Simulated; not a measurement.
# Energies of collinear orders in TlNiF₃

TlNiF₃ in the cubic space group Pm3̄m, a = 4.087 Å. Several collinear patterns were run to self-consistency, and a Heisenberg model was made from the exchange couplings of one of them. Level: PBE+U, with U = 6 eV on Ni d.

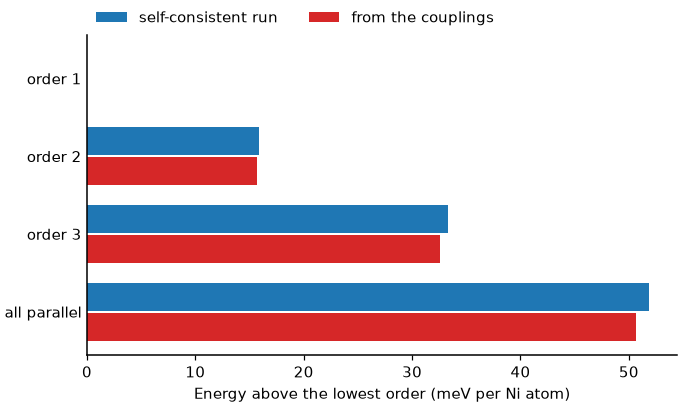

The table tells how many Ni neighbours at a given distance are antiparallel, for the strongest couplings that tell these orders apart (J in meV). Turning one neighbour from parallel to antiparallel adds 2J to the energy per atom.

| order | of 6 at 4.09 Å (J = −4.22) | of 12 at 5.78 Å (J = −0.07) | self-consistent (meV) | from couplings (meV) |
| --- | --- | --- | --- | --- |
| order 1 | 6 | 0 | 0.00 | 0.00 |
| order 2 | 4 | 8 | 15.9 | 15.7 |
| order 3 | 2 | 8 | 33.3 | 32.6 |
| all parallel | 0 | 0 | 51.9 | 50.7 |

Of the four collinear orders, order 1 is lowest, 15.9 meV under order 2. By the couplings that comes mainly from the neighbours at 4.09 Å, of which 6 point the other way in order 1 and 4 in order 2. The parallel order costs the most, 51.9 meV. Other patterns weren't tried. The couplings were taken from small rotations of the moments in the lowest state alone, yet they place the other orders to within 1.23 meV. In experiment too, the crystal is an antiferromagnet. The cell is a computed one from the Materials Project, not a measured one.

Measured cost of the runs behind these results (PBE+U, spin-polarised, TlNiF3, cutoff 420 eV), all on 4 threads of Arm Neoverse V1, shared host:

| run | atoms | k-mesh | wall time |
| --- | --- | --- | --- |
| SCF | 5 | 8×8×8 | 7.1 s |
| SCF | 10 | 4×8×8 | 4.3 s |
| SCF | 10 | 8×8×4 | 9.7 s |
| SCF | 10 | 8×4×8 | 9.4 s |
| SCF, exchange couplings and bands, from a saved state | 10 | 4×8×8 | 4.1 min |

Each time is that of one step. Some steps read the files of earlier runs, which need not all be listed here.
